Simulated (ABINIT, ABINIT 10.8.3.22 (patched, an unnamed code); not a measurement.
## BeTe (F-43m): one start, several treatments of the self-energy

Aim: compare treatments of exchange, screening and correlation for the gap of BeTe (F-43m).

Main program and level: ABINIT 10.8.3.22 (patched build); LDA and many-body steps on it, plane waves.

The database entry behind the starting cell differs from later determinations by our own check (an axis about 1.5 % short against later determinations), so it need not match the best structure at ambient conditions.

## Step 1: Starting point

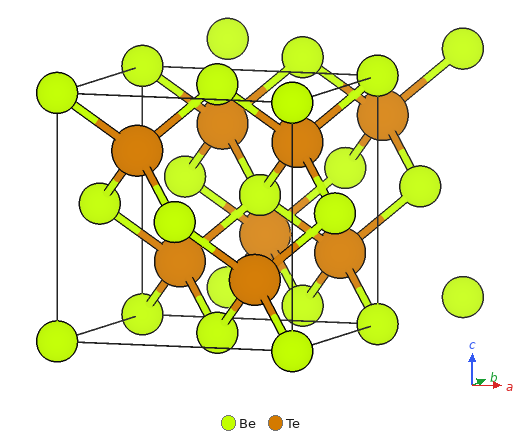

Start, viewed slightly off an axis; beryllium green, tellurium orange. 1×2×1 cells are drawn. This picture shows the conventional cell, with its axes. Bonds to atoms that aren't drawn are left out. Some periodic images of atoms are drawn too.

The cell and positions come from the Crystallography Open Database and are kept as given unless a step says otherwise. Spin-orbit coupling is left out unless a step names it.

## Step 2: Empty states on the mesh, 4×4×4 mesh, 85 bands

This step: ABINIT 10.8.3.22 (patched build); DFT, LDA, plane waves, norm-conserving pseudopotentials.

The sums over transitions need many empty states on a uniform mesh; this step solves for them.

Input file run.abi:

```
acell 3*1.0 Angstrom
rprim 
  -0.000000000000 2.770000000000 2.770000000000
  2.770000000000 -0.000000000000 2.770000000000
  2.770000000000 2.770000000000 -0.000000000000
ntypat 2
znucl 4 52
natom 2
typat 1 2
xred 
  0.000000000000 0.000000000000 0.000000000000
  0.250000000000 0.250000000000 0.250000000000
pp_dirpath "pseudos"
pseudos "Be.upf, Te.upf"
ecut 38
ngkpt 4 4 4
nshiftk 1
shiftk 0 0 0
kptopt 1
chksymbreak 0
iscf -2
irdden 1
istwfk *1
nband 85
nbdbuf 6
tolwfr 1e-09
nstep 60
prtvol 0
indata_prefix "in"
outdata_prefix "out"
tmpdata_prefix "tmp"
```

Command:

```
abinit run.abi > log
```

Numbers of over 12 decimals in the logs are rounded to 6 here.

What it wrote:

```text
.Version 10.8.3.22 of ABINIT. v10.8.2 released Aug 2026.

 Symmetries : space group F-4 3 m (#216); Bravais cF (face-center cubic)
[... echo of the input left out ...]
== DATASET  1 ==================================================================
-   mpi_nproc: 1, omp_nthreads: -1 (-1 if OMP is not activated)

--- !DatasetInfo
iteration_state: {dtset: 1, }
dimensions: {natom: 2, nkpt: 8, mband: 85, nsppol: 1, nspinor: 1, nspden: 1, mpw: 3250, }
cutoff_energies: {ecut:  38.0, pawecutdg:  -1.0, }
[...]
2.26744    2.58686    2.58686    2.58686    2.67384    2.67384    2.68820    2.68820
   2.68820    2.71728    2.82200    2.82200    2.82200    2.97222    3.00948    3.00948
   3.00948    3.05354    3.05354    3.06437    3.17384
 prteigrs : prtvol=0 or 1, do not print more k-points.

== END DATASET(S) ==============================================================
================================================================================

 -outvars: echo values of variables after computation  --------
            nband          85
             nkpt           8
          spgroup         216
 [... the other variables as echoed above ...]

 Calculation completed.
```

The job ended after 72 s (1 MPI rank of Intel Xeon Platinum 8259CL at 2.50GHz (Skylake/Cascade Lake), shared host; peak memory 0.1 GiB).

This step gave:

* gap: 1.775 eV
* k of the valence top: 0, 0, 0
* k of the conduction bottom: 0.5, 0.5, 0
* least direct gap: 3.600 eV
* k points computed: 8
* lowest point of the top converged band, above the valence top: 70.0731 eV

On this mesh the gap is 1.775 eV.

The density comes from a self-consistent run that is not shown.

## Step 3: Screening, 4×4×4 mesh, 38 bands, screening to 114.3 eV

The RPA dielectric matrix is built and inverted for each q.

This step: RPA screening on LDA, plane waves, norm-conserving pseudopotentials.

Changes to run.abi since step 2:

```diff
@@ -20,10 +20,11 @@
 chksymbreak 0
-iscf -2
-irdden 1
 istwfk *1
-nband 85
-nbdbuf 6
-tolwfr 1e-09
-nstep 60
-prtvol 0
+occopt 1
+irdwfk 1
+optdriver 3
+nband 38
+ecuteps 4.2
+inclvkb 2
+awtr 1
+symchi 1
 indata_prefix "in"
```

Command:

```
abinit run.abi > log
```

What it wrote:

```text
.Version 10.8.3.22 of ABINIT. v10.8.2 released Aug 2026.

 Symmetries : space group F-4 3 m (#216); Bravais cF (face-center cubic)
[... echo of the input left out ...]
== DATASET  1 ==================================================================
-   mpi_nproc: 1, omp_nthreads: -1 (-1 if OMP is not activated)

--- !DatasetInfo
iteration_state: {dtset: 1, }
dimensions: {natom: 2, nkpt: 8, mband: 38, nsppol: 1, nspinor: 1, nspden: 1, mpw: 3250, }
cutoff_energies: {ecut:  38.0, pawecutdg:  -1.0, }
electrons: {nelect:   2.00000000E+01, charge:   0.00000000E+00, occopt:   1.00000000E+00, tsmear:   1.00000000E-02, }

 SCREENING: Calculation of the susceptibility and dielectric matrices

 Based on a program developped by R.W. Godby, V. Olevano, G. Onida, and L. Reining.
 Incorporated in ABINIT by V. Olevano, G.-M. Rignanese, and M. Torrent.
.Using double precision arithmetic ; gwpc =  8

[... cell and pseudopotentials left out ...]
--------------------------------------------------------------------------------

 ==== K-mesh for the wavefunctions ====
 Number of points in the irreducible wedge :     8
[... list of points left out ...]
 Together with 24 symmetry operations and time-reversal symmetry
 yields    64 points in the full Brillouin Zone.

 ==== Q-mesh for the screening function ====
 Number of points in the irreducible wedge :     8
[... list of points left out ...]
 Together with 24 symmetry operations and time-reversal symmetry
 yields    64 points in the full Brillouin Zone.

 setmesh: FFT mesh size selected  =    27x   27x   27
          total number of points  =        19683

 vcoul_init : cutoff-mode = AUXILIARY_FUNCTION
 q-points for optical limit:   1
     1)      0.000010    0.000020    0.000030

- screening: taking advantage of time-reversal symmetry
- Maximum band index for partially occupied states nbvw = 10
- Remaining bands to be divided among processors   nbcw = 28
- Number of bands treated by each node ~28

 Number of electrons calculated from density =   20.0000; Expected =   20.0000
 average of density, n =  0.069721
 r_s =    1.5072
 omega_plasma =   25.4705 [eV]

 calculating chi0 at frequencies [eV] :
  1    0.000000E+00    0.000000E+00
  2    0.000000E+00    2.547051E+01

--------------------------------------------------------------------------------
  q-point number  1        q = ( 0.000000, 0.000000, 0.000000) [r.l.u.]
--------------------------------------------------------------------------------
[... chi0 elements left out ...]
 For q-point:  0.000010 0.000020 0.000030
  dielectric constant =   9.2587
  dielectric constant without local fields =  10.5380

  Average fulfillment of the sum rule on Im[epsilon] for q-point    1 :     43.36  [%]
[... wings left out ...]
  q-point number  2        q = ( 0.250000, 0.000000, 0.000000) [r.l.u.]
--------------------------------------------------------------------------------
[... chi0 elements left out ...]
  Average fulfillment of the sum rule on Im[epsilon] for q-point    2 :     60.95  [%]

 [... 6 further q-points ...]
```

It took 20 s on 1 MPI rank; peak memory 0.19 GiB.

This step gave:

```
ε∞ with local fields, on this mesh, along the program's q direction : 9.259
the same without local fields                                       : 10.54
plasma frequency                                                    : 25.47 eV
plane waves in the screening matrix                                 : 113
```

Local fields lower ε∞ by 12 %. On a Γ-centred mesh this coarse the value itself is usually too large, while a short band sum pulls it down.

## Step 4: G0W0, Godby-Needs plasmon pole

The self-energy is evaluated for the states that the input lists, and the levels follow from it, in one-shot runs by the linearised quasiparticle equation.

This step: G0W0 on LDA, plane waves, norm-conserving pseudopotentials.

Changes to run.abi since step 3:

```diff
@@ -23,8 +23,17 @@
 irdwfk 1
-optdriver 3
+optdriver 4
 nband 38
+gwcalctyp 0
+ecutsigx 38
+symsigma 1
+nkptgw 2
+kptgw 
+  0.0000000000 0.0000000000 0.0000000000
+  0.5000000000 0.5000000000 0.0000000000
+bdgw 
+  8 13
+  9 12
 ecuteps 4.2
-inclvkb 2
-awtr 1
-symchi 1
+irdscr 1
+ppmodel 1
 indata_prefix "in"
```

Command:

```
abinit run.abi > log
```

What it wrote:

```text
.Version 10.8.3.22 of ABINIT. v10.8.2 released Aug 2026.

 Symmetries : space group F-4 3 m (#216); Bravais cF (face-center cubic)
[... echo of the input left out ...]
== DATASET  1 ==================================================================
-   mpi_nproc: 1, omp_nthreads: -1 (-1 if OMP is not activated)

--- !DatasetInfo
iteration_state: {dtset: 1, }
dimensions: {natom: 2, nkpt: 8, mband: 38, nsppol: 1, nspinor: 1, nspden: 1, mpw: 3250, }
cutoff_energies: {ecut:  38.0, pawecutdg:  -1.0, }
electrons: {nelect:   2.00000000E+01, charge:   0.00000000E+00, occopt:   1.00000000E+00, tsmear:   1.00000000E-02, }

 SIGMA: Calculation of the GW corrections

 Based on a program developped by R.W. Godby, V. Olevano, G. Onida, and L. Reining.
 Incorporated in ABINIT by V. Olevano, G.-M. Rignanese, and M. Torrent.
.Using double precision arithmetic ; gwpc =  8

[... cell and pseudopotentials left out ...]
--------------------------------------------------------------------------------

 ==== K-mesh for the wavefunctions ====
 Number of points in the irreducible wedge :     8
[... list of points left out ...]
 Together with 24 symmetry operations and time-reversal symmetry
 yields    64 points in the full Brillouin Zone.

 ==== Q-mesh for screening function ====
 Number of points in the irreducible wedge :     8
[... list of points left out ...]
 Together with 24 symmetry operations and time-reversal symmetry
 yields    64 points in the full Brillouin Zone.

 vcoul_init : cutoff-mode = AUXILIARY_FUNCTION
 q-points for optical limit:   1
     1)      0.000010    0.000020    0.000030
 setmesh: FFT mesh size selected  =    45x   45x   45
          total number of points  =        91125

 Number of electrons calculated from density =   20.0000; Expected =   20.0000
 average of density, n =  0.069721
 r_s =    1.5072
 omega_plasma =   25.4705 [eV]

 === KS Band Gaps ===
  >>>> For spin  1
   Minimum direct gap =   3.6005 [eV], located at k-point      :   0.0000  0.0000  0.0000
   Fundamental gap    =   1.7748 [eV], Top of valence bands at :   0.0000  0.0000  0.0000
                                       Bottom of conduction at :   0.5000  0.5000  0.0000
 SIGMA fundamental parameters:
 PLASMON POLE MODEL  1
 number of plane-waves for SigmaX                 3143
 number of plane-waves for SigmaC and W            113
 number of plane-waves for wavefunctions          3143
 number of bands                                    38
 number of independent spin polarizations            1
 number of spinorial components                      1
 number of k-points in IBZ                           8
 number of q-points in IBZ                           8
 number of symmetry operations                      24
 number of k-points in BZ                           64
 number of q-points in BZ                           64
 number of frequencies for dSigma/dE                 9
 frequency step for dSigma/dE [eV]                0.25
 number of omega for Sigma on real axis              0
 max omega for Sigma on real axis  [eV]           0.00
 zcut for avoiding poles [eV]                     0.10

 EPSILON^-1 parameters (SCR file):
 dimension of the eps^-1 matrix on file            113
 dimension of the eps^-1 matrix used               113
 number of plane-waves for wavefunctions          3143
 number of bands                                    38
 number of q-points in IBZ                           8
 number of frequencies                               2
 number of real frequencies                          1
 number of imag frequencies                          1

 matrix elements of self-energy operator (all in [eV])

 Perturbative Calculation

--- !SelfEnergy_ee
iteration_state: {dtset: 1, }
kpoint     : [   0.000,    0.000,    0.000, ]
spin       : 1
KS_gap     :    3.600
QP_gap     :    5.169
Delta_QP_KS:    1.569
data: !SigmaeeData |
     Band     E0 <VxcDFT>   SigX SigC(E0)      Z dSigC/dE  Sig(E)    E-E0       E
        8   4.477 -12.924 -15.485   1.835   0.808  -0.238 -13.510  -0.586   3.891
        9   4.477 -12.924 -15.485   1.835   0.808  -0.238 -13.510  -0.586   3.891
       10   4.477 -12.924 -15.485   1.835   0.808  -0.238 -13.510  -0.586   3.891
       11   8.077 -10.658  -5.759  -3.679   0.805  -0.242  -9.676   0.983   9.060
       12   8.077 -10.658  -5.759  -3.679   0.805  -0.242  -9.676   0.983   9.060
       13   8.077 -10.658  -5.759  -3.679   0.805  -0.242  -9.676   0.983   9.060

--- !SelfEnergy_ee
iteration_state: {dtset: 1, }
kpoint     : [   0.500,    0.500,    0.000, ]
spin       : 1
KS_gap     :    4.592
QP_gap     :    5.953
Delta_QP_KS:    1.362
data: !SigmaeeData |
     Band     E0 <VxcDFT>   SigX SigC(E0)      Z dSigC/dE  Sig(E)    E-E0       E
        9   1.660 -11.681 -14.969   2.426   0.791  -0.265 -12.363  -0.682   0.979
       10   1.660 -11.681 -14.969   2.426   0.791  -0.265 -12.363  -0.682   0.979
       11   6.252  -9.265  -4.980  -3.454   0.818  -0.222  -8.585   0.680   6.932
       12   7.107  -9.984  -5.491  -3.497   0.812  -0.231  -9.175   0.809   7.916

== END DATASET(S) ==============================================================
================================================================================

 -outvars: echo values of variables after computation  --------
           etotal      0.0000000000E+00
            nband          38
             nkpt           8
          spgroup         216
 [... the other variables as echoed above ...]

 Calculation completed.
```

Run time: 7.9 s. Hardware: 1 MPI rank; peak memory 0.24 GiB.

Numbers from this step:

- G0W0 gap on the points computed: 3.041 eV
- starting gap on the mesh: 1.775 eV
- k of the valence top: 0, 0, 0
- k of the conduction bottom: 0.5, 0.5, 0
- Z at the valence top: 0.808
- Z at the conduction bottom: 0.818
- least direct G0W0 gap on the computed points: 5.169 eV

The gap on the mesh goes from 1.77 eV to 3.04 eV, a correction of +1.27 eV.

## Step 5: G0W0, Hybertsen-Louie plasmon pole

Changes to run.abi since step 4:

```diff
@@ -37,3 +37,3 @@
 irdscr 1
-ppmodel 1
+ppmodel 2
 indata_prefix "in"
```

Command:

```
abinit run.abi > log
```

What it wrote:

```text
.Version 10.8.3.22 of ABINIT. v10.8.2 released Aug 2026.

 Symmetries : space group F-4 3 m (#216); Bravais cF (face-center cubic)
[... echo of the input left out ...]
== DATASET  1 ==================================================================
-   mpi_nproc: 1, omp_nthreads: -1 (-1 if OMP is not activated)

--- !DatasetInfo
iteration_state: {dtset: 1, }
dimensions: {natom: 2, nkpt: 8, mband: 38, nsppol: 1, nspinor: 1, nspden: 1, mpw: 3250, }
cutoff_energies: {ecut:  38.0, pawecutdg:  -1.0, }
electrons: {nelect:   2.00000000E+01, charge:   0.00000000E+00, occopt:   1.00000000E+00, tsmear:   1.00000000E-02, }

 SIGMA: Calculation of the GW corrections

 Based on a program developped by R.W. Godby, V. Olevano, G. Onida, and L. Reining.
 Incorporated in ABINIT by V. Olevano, G.-M. Rignanese, and M. Torrent.
.Using double precision arithmetic ; gwpc =  8

[... cell and pseudopotentials left out ...]
--------------------------------------------------------------------------------

 ==== K-mesh for the wavefunctions ====
 Number of points in the irreducible wedge :     8
[... list of points left out ...]
 Together with 24 symmetry operations and time-reversal symmetry
 yields    64 points in the full Brillouin Zone.

 ==== Q-mesh for screening function ====
 Number of points in the irreducible wedge :     8
[... list of points left out ...]
 Together with 24 symmetry operations and time-reversal symmetry
 yields    64 points in the full Brillouin Zone.

 vcoul_init : cutoff-mode = AUXILIARY_FUNCTION
 q-points for optical limit:   1
     1)      0.000010    0.000020    0.000030
 setmesh: FFT mesh size selected  =    45x   45x   45
          total number of points  =        91125

 Number of electrons calculated from density =   20.0000; Expected =   20.0000
[...]
number of omega for Sigma on real axis              0
 max omega for Sigma on real axis  [eV]           0.00
 zcut for avoiding poles [eV]                     0.10

 EPSILON^-1 parameters (SCR file):
 dimension of the eps^-1 matrix on file            113
 dimension of the eps^-1 matrix used               113
 number of plane-waves for wavefunctions          3143
 number of bands                                    38
 number of q-points in IBZ                           8
 number of frequencies                               2
 number of real frequencies                          1
 number of imag frequencies                          1

 matrix elements of self-energy operator (all in [eV])

 Perturbative Calculation

--- !SelfEnergy_ee
iteration_state: {dtset: 1, }
kpoint     : [   0.000,    0.000,    0.000, ]
spin       : 1
KS_gap     :    3.600
QP_gap     :    5.179
Delta_QP_KS:    1.578
data: !SigmaeeData |
     Band     E0 <VxcDFT>   SigX SigC(E0)      Z dSigC/dE  Sig(E)    E-E0       E
        8   4.477 -12.924 -15.485   1.712   0.859  -0.165 -13.653  -0.729   3.748
        9   4.477 -12.924 -15.485   1.712   0.859  -0.165 -13.653  -0.729   3.748
       10   4.477 -12.924 -15.485   1.712   0.859  -0.165 -13.653  -0.729   3.748
[...]
--- !SelfEnergy_ee
iteration_state: {dtset: 1, }
kpoint     : [   0.500,    0.500,    0.000, ]
spin       : 1
KS_gap     :    4.592
QP_gap     :    6.023
Delta_QP_KS:    1.432
data: !SigmaeeData |
     Band     E0 <VxcDFT>   SigX SigC(E0)      Z dSigC/dE  Sig(E)    E-E0       E
[...]
11   6.252  -9.265  -4.980  -3.736   0.864  -0.158  -8.791   0.475   6.726
       12   7.107  -9.984  -5.491  -3.767   0.860  -0.162  -9.360   0.625   7.731

== END DATASET(S) ==============================================================
================================================================================

 -outvars: echo values of variables after computation  --------
           etotal      0.0000000000E+00
            nband          38
             nkpt           8
          spgroup         216
 [... the other variables as echoed above ...]

 Calculation completed.
```

It took 8.4 s on 1 MPI rank; peak memory 0.24 GiB.

Numbers from this step:

```
G0W0 gap on the points computed              : 2.978 eV
starting gap on the mesh                     : 1.775 eV
k of the valence top                         : 0, 0, 0
k of the conduction bottom                   : 0.5, 0.5, 0
Z at the valence top                         : 0.859
Z at the conduction bottom                   : 0.864
least direct G0W0 gap on the computed points : 5.179 eV
```

Against G0W0 in ABINIT (4×4×4 mesh, 38 bands, screening to 114.3 eV, Godby-Needs plasmon pole), the gap moves by −0.063 eV.

## Step 6: G0W0, Engel-Farid plasmon pole

Changes to run.abi since step 5:

```diff
@@ -37,3 +37,3 @@
 irdscr 1
-ppmodel 2
+ppmodel 4
 indata_prefix "in"
```

Command:

```
abinit run.abi > log
```

What it wrote:

```text
.Version 10.8.3.22 of ABINIT. v10.8.2 released Aug 2026.

 Symmetries : space group F-4 3 m (#216); Bravais cF (face-center cubic)
[... echo of the input left out ...]
== DATASET  1 ==================================================================
-   mpi_nproc: 1, omp_nthreads: -1 (-1 if OMP is not activated)

--- !DatasetInfo
iteration_state: {dtset: 1, }
dimensions: {natom: 2, nkpt: 8, mband: 38, nsppol: 1, nspinor: 1, nspden: 1, mpw: 3250, }
cutoff_energies: {ecut:  38.0, pawecutdg:  -1.0, }
[...]
Band     E0 <VxcDFT>   SigX SigC(E0)      Z dSigC/dE  Sig(E)    E-E0       E
[...]
11   6.252  -9.265  -4.980  -3.566   0.830  -0.205  -8.668   0.597   6.849
       12   7.107  -9.984  -5.491  -3.599   0.825  -0.213  -9.247   0.738   7.844

== END DATASET(S) ==============================================================
================================================================================

 -outvars: echo values of variables after computation  --------
           etotal      0.0000000000E+00
            nband          38
             nkpt           8
          spgroup         216
 [... the other variables as echoed above ...]

 Calculation completed.
```

The job ended after 6 s (1 MPI rank; peak memory 0.24 GiB).

Numbers from this step:

```
G0W0 gap on the points computed              : 3.051 eV
starting gap on the mesh                     : 1.775 eV
k of the valence top                         : 0, 0, 0
k of the conduction bottom                   : 0.5, 0.5, 0
least direct G0W0 gap on the computed points : 5.212 eV
```

Against G0W0 in ABINIT (4×4×4 mesh, 38 bands, screening to 114.3 eV, Godby-Needs plasmon pole), the gap moves by +0.010 eV.

(Continued in part 2 of 2.)

[Paths, hosts, dates, memory and timing lines, banners, echoed tables and standing remarks are left out of the program output.]

[Logs are printed without paths, hosts, clocks, repeated set-up lines and the standing remarks that a program may print on its own settings, such as how far it seeks lower states.]

[Runs of the session that timed out or met a known fault of the program may be left out.]

[Hosts, paths, dates, database ids (printed as entryN), source tags and the programs' standing remarks are cut or masked in the printed files.]

[G0W0 gaps are taken among the corrected bands and points alone; a level outside them can change the order at an edge.]

[Where the unnamed code stands beside ABINIT at settings called matched, ABINIT's density can come from a denser mesh and the files from another edition; pairs whose starting gaps differed by over 0.03 eV were left out, so agreement reads better than it is.]
